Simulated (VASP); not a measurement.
# Structure of SmSb

SmSb, cubic, space group Fm3̄m (No. 225); a = 6.502 Å. Cell and atoms were relaxed with rev-vdW-DF2+U in VASP.

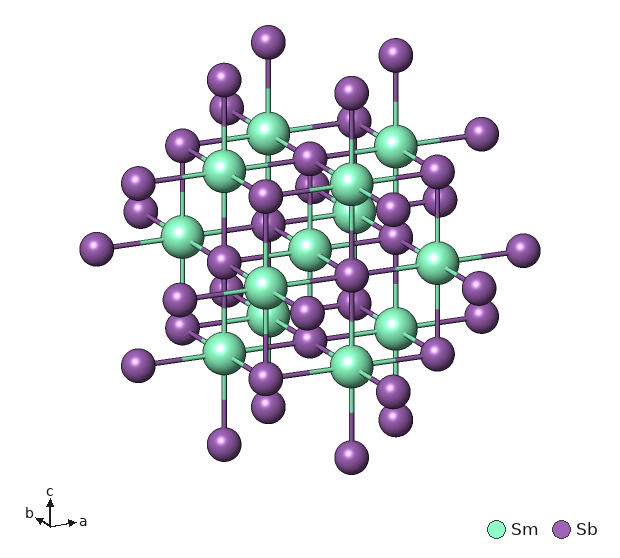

Atoms beyond the cell are drawn where they complete the neighbours of those inside.

Each Sm has six Sb neighbours, 3.25 Å away, at the corners of a regular octahedron. The SmSb₆ octahedra share edges and corners with one another. Each Sb is bound to six Sm. The bonds link all atoms into one three-dimensional net.

The conventional cell holds 4 formula units in 274.8 Å³, which makes a density of 6.58 g/cm³. The relaxed cell's volume is 11.6 % larger than the measured one.

Measured cost: 13 min on 4 MPI ranks of Intel Xeon Platinum 8488C (Sapphire Rapids), shared host (VASP, cell relaxation, rev-vdW-DF2+U, spin-polarised, SmSb, 2 atoms, k-mesh 6×6×6, cutoff 450 eV).
